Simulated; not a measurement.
# The interstitial Mg_i (void) in SiC (F-43m) at charge 0, part 2 of 2

One charge state (0) of a interstitial in SiC (F-43m), run in a cell of 54 host atoms with 1 Mg put in.

Plane-wave PAW DFT, r2SCAN; relaxation and single points of a defect supercell.

So far: Starting point; Geometry, r2SCAN.

**3. Single point**

Level of this step: plane-wave PAW DFT, r2SCAN; single point of a neutral defect supercell on the structure relaxed with r2SCAN; PAW set soft_1.

This run also reports how far each state near the gap is spread.

The input, q0.point/input.yaml:

```yaml
crystal:
  checkpoint: "../q0.relax.run"
  host: checkpoint
basis:
  ecutwfc: 500
  xc_grid: 2
hamiltonian:
  xc: r2scan
  pseudopotentials: { kind: paw, paw: { folder: soft_1 } }
kpoints:
  mp_grid: { grid: [2, 2, 2], shift: [0.5, 0.5, 0.5] }
scf:
  occupations: { method: fixed }
  max_iter: 80
output:
  forces: true
  eigenvalues: true
  charged_corrections:
    epsilon: 7.06
    static_epsilon: 10.43
    defect_position: [0.25, 0.25, 0.916667]
  eigenstates: { localisation: true }
  populations: true
  band_densities: [{ bands: [v1, v1] }, { bands: [c1, c1] }]
  write_density: true
  write_potential: true
  volumetric_format: npy
checkpoint:
  read: "../q0.relax.run"
  write: "../q0.point.run"
  compress: false
  write_wavefunctions: false
  write_every: 100000
```

Run with:

```
> dft run input.yaml --threads 4 --pin off --max-ram 7536MiB --backend cpu --events-out ev --progress --plain --runs-dir out
```

Numbers of over 12 decimals in the logs are rounded to 6 here.

Log:

```text
[...]
crystal.checkpoint: the structure is that of <dir>, a `relax` run, at its step 13: its result, under r2scan at a charge of 0 e; 55 atoms read, 0 with a starting moment; crystal.structure_sha256 for this input is
[...]
Crystal: 55 atoms, lattice volume = 558.142 Å³
Basis set: ecut = 500 eV, 14163 PW (Γ), exchange–correlation on 144×144×144 points (8 copies of the dense FFT grid, shifted against one another)
Bands: 168, of which v1, the nominal top of the filled ones, is band 113 counted from 1 (112 counted from 0)
Symmetry: 1 space group operations
[...]
k-points: 4 of 8 (time reversal used)
[...]
SCF iter   1: F=—  HF=-25983.615458 eV  |F-HF|=—  |Δ(HF+E_count)|=         —  Δρ=1.84e-6  dr2=1.51e-8  dr2_τ=2.19e-10  ethr=2.12e-11  ⟨swp⟩=3.0  Hψ=1579  notcnv=0
[...]
SCF iter   2: F=-25983.615458 eV  HF=-25983.615458 eV  |F-HF|=3.35e-9  |Δ(HF+E_count)|=   5.44e-9  Δρ=1.18e-6  dr2=6.35e-9  dr2_τ=7.89e-11  ethr=6.69e-12  ⟨swp⟩=7.0  Hψ=3260  notcnv=0
SCF 1 converged in 2 iterations: F = -25983.615458 eV  dr2 = 6.35e-9
[...]
SCF converged after 2 iterations
Free energy (F): -25983.615458 eV
[...]
Internal energy: -25983.615458 eV  (E = F + TS)
E sigma→0 (E₀):  -25983.615458 eV
Fermi energy:    12.210300 eV
[...]
--- Forces (eV/Å), atoms counted from 1 ---
  atom   1  Si     0.00167966     0.00336774     0.00550913
  atom   2  C      0.00063918     0.00029768    -0.00626166
  [... 4 atoms left out ...]
  atom   7  Si     0.00119220    -0.00321434     0.00428794
  atom   8  C      0.00160641    -0.00112673    -0.00041457
  [... 3 atoms left out ...]
  atom  12  C     -0.00032846    -0.00063413     0.00001345
  [... 6 atoms left out ...]
  atom  19  Si     0.00237766    -0.00568927     0.00328729
  atom  20  C     -0.00162131    -0.00148513    -0.00204563
  [... 4 atoms left out ...]
  atom  25  Si    -0.00538328    -0.01231007     0.00918656
  [... 3 atoms left out ...]
  atom  29  Si     0.01009229     0.00731160     0.00744704
  atom  30  C      0.00086626     0.00014923     0.00244596
  [... 24 atoms left out ...]
  atom  55  Mg    -0.01190668     0.00558570    -0.01097326
  max |Σ_I F_I| component: 4.25e-3 eV/Å
--- Band table (eV) ---
[...]
[... further k-points left out ...]
--- Löwdin populations: 55 sites ---
  site symbol       q [e]
     0     Si      2.9693
     1      C      5.0285
  [... 4 atoms left out ...]
     6     Si      3.1141
     7      C      5.0253
  [... 3 atoms left out ...]
    11      C      5.0284
  [... 6 atoms left out ...]
    18     Si      3.1141
    19      C      5.0248
  [... 4 atoms left out ...]
    24     Si      3.1063
  [... 3 atoms left out ...]
    28     Si      3.1142
    29      C      5.0259
  [... 24 atoms left out ...]
    54     Mg      8.2577
  spilling = 0.011197 (of n_electrons = 226.000000)
--- Band densities, each state counted as filled ---
  window                                       electrons  max residual (eV)  cut levels
  bands: [v1, v1]                               2.000000             2.6e-9           0
  bands: [c1, c1]                               2.000000             3.6e-5           0
```

It took 28 s on 4 threads of Arm Neoverse V1, shared host; peak memory 2.4 GiB; 1.8 min of CPU time.

States next to the filling edge at the first k-point, on the run's own zero (eigenstates.tsv). The participation number counts the atoms that a state is spread over, of 55; bands count from 0.

```tsv
spin	band	energy (eV)	occupation	participation	largest share on	share
both	107	8.895	2.00	36.2	C6	0.05
both	108	8.983	2.00	41.0	C6	0.04
both	109	8.984	2.00	41.1	C6	0.04
both	110	9.532	2.00	37.9	C18	0.04
both	111	9.532	2.00	37.9	C4	0.04
both	112	12.210	2.00	46.7	Si19	0.04
both	113	12.301	0.00	47.3	Si29	0.04
both	114	12.527	0.00	49.4	Si27	0.03
both	115	12.942	0.00	39.9	Si29	0.05
both	116	13.059	0.00	44.5	Si7	0.04
both	117	13.184	0.00	50.7	Si25	0.03
```

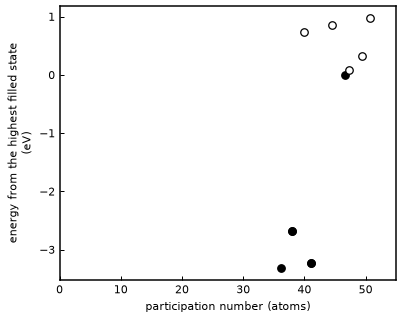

States next to the filling edge at the first k-point: energy against spread. Filled marks are occupied, open marks empty.

Under r2SCAN at the first k-point of a 2×2×2 shifted mesh, the highest filled state is spread over 47 of 55 atoms, and the lowest empty one, 0.09 eV above it, is spread over 47 of 55 atoms.

Valence electrons by atom (Löwdin), nearest atoms first, with the excess over far atoms of the same element, which can also hold differences between inequivalent host sites (the log counts sites from 0):

```tsv
atom	distance from the centre (Å)	electrons	excess
Mg55	0.01	8.258	-
Si7	2.13	3.114	0.168
Si25	2.13	3.106	0.161
Si19	2.14	3.114	0.168
Si29	2.14	3.114	0.168
C8	2.17	5.025	0.046
C2	2.17	5.029	0.049
C12	2.17	5.028	0.049
```

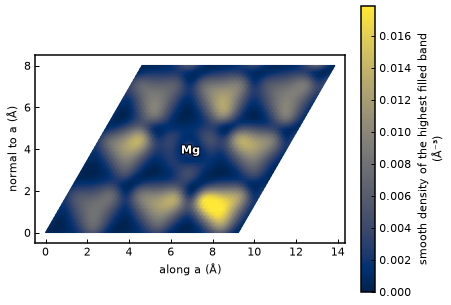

Smooth density of the highest filled band in the ac plane at fractional y = 0.250, through the centre, with atoms of Mg within 0.45 Å of it.

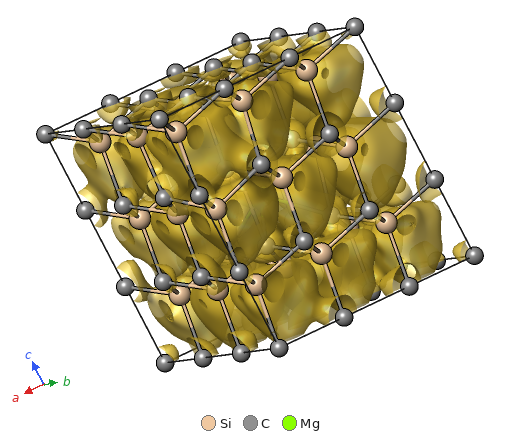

Surface of smooth density of the highest filled band = 0.0036 Å⁻³, which holds about 70 % of the integral of its size. Bonds to atoms that aren't drawn are left out.

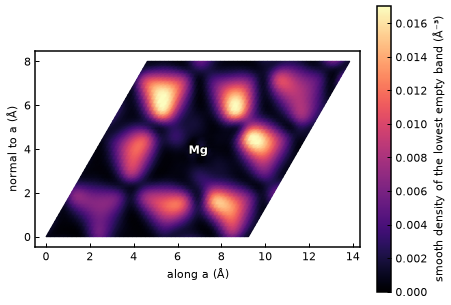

Smooth density of the lowest empty band in the ac plane at fractional y = 0.250, through the centre, with atoms of Mg within 0.45 Å of it.

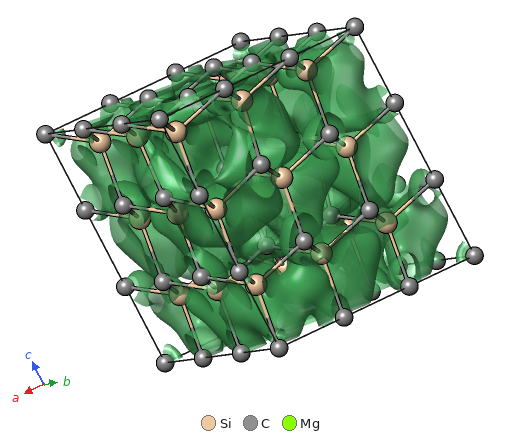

Surface of smooth density of the lowest empty band = 0.0036 Å⁻³, which holds about 70 % of the integral of its size. Bonds to atoms that aren't drawn are left out.

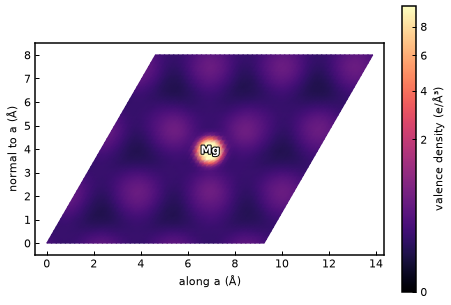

Valence density in the ac plane at fractional y = 0.250, through the centre, with atoms of Mg within 0.45 Å of it. It is the smooth field of the valence electrons, not physical close to the nuclei. The colour scale is stretched toward low values.

From the caveats of place-levels on the r2SCAN run of this state at a 2×2×2 shifted mesh, each cut to its opening words:

- charge 0: a band-filling correction moves a carrier to the host's band edge, which changes its energy by -0.217 eV
- charge 0: its alignment with the host at atomic sites is doubtful: the mean over the far sites moves by -0.2154 eV from their farther parts to their nearer, more than [...]

**4. Results**

```json
{
 "charge": "0",
 "total moment": "none, the run has no spin polarisation",
 "energy gained in the first finished relaxation of this state as set up": "9.18 eV, from the start as set up",
 "largest displacement from the places given at the start": "0.25 Å",
 "neighbours of Mg55": "Si 2.13, Si 2.14, Si 2.14, Si 2.14, C 2.17, C 2.17, C 2.17, C 2.17, C 2.17, C 2.18 Å",
 "highest filled state at the first k-point": "spread over 47 of 55 atoms",
 "lowest empty state at the first k-point": "0.09 eV above it, spread over 47 of 55 atoms"
}
```

**Reading.** At charge 0 the cell relaxes by 9.18 eV from its start (a figure that depends in part on that start) in its first finished relaxation; after the last one (r2SCAN) atoms stand up to 0.25 Å from the places given at the start; at the first k-point the highest filled state is spread over 47 of 55 atoms and the lowest empty one lies 0.09 eV above it. place-levels (r2SCAN) holds charge 0 at 0 μB (lowest) and 2 μB (0.76 eV over the lowest), and puts (+1/0) at 1.77 eV (with band filling) above the valence top, with a gap of 1.71 eV. The energy fell by 9.179 eV from the randomly displaced start; against the sites as typed, Si29 ends farthest off, by 0.25 Å, once the mean shift is taken out. Under r2SCAN at a 2×2×2 shifted mesh, the place-levels run that reads this state adds a band-filling term of -0.22 eV, which it does where it finds carriers beyond a band edge of the host. What this leaves open: r2SCAN makes the gap too small and tends to spread out bound carriers.

[Logs are printed without paths, hosts, clocks, repeated set-up lines and the standing remarks that a program may print on its own settings, such as how far it seeks lower states.]

[Hosts, paths, dates, database ids (printed as entryN), source tags and the programs' standing remarks are cut or masked in the printed files.]

[A defect's name tells the site on which it was built; relaxed atoms can leave that site.]

[For some hosts the program warned that the k-mesh of the response run may be too coarse for force constants and the static dielectric constant; such warnings are not shown here.]
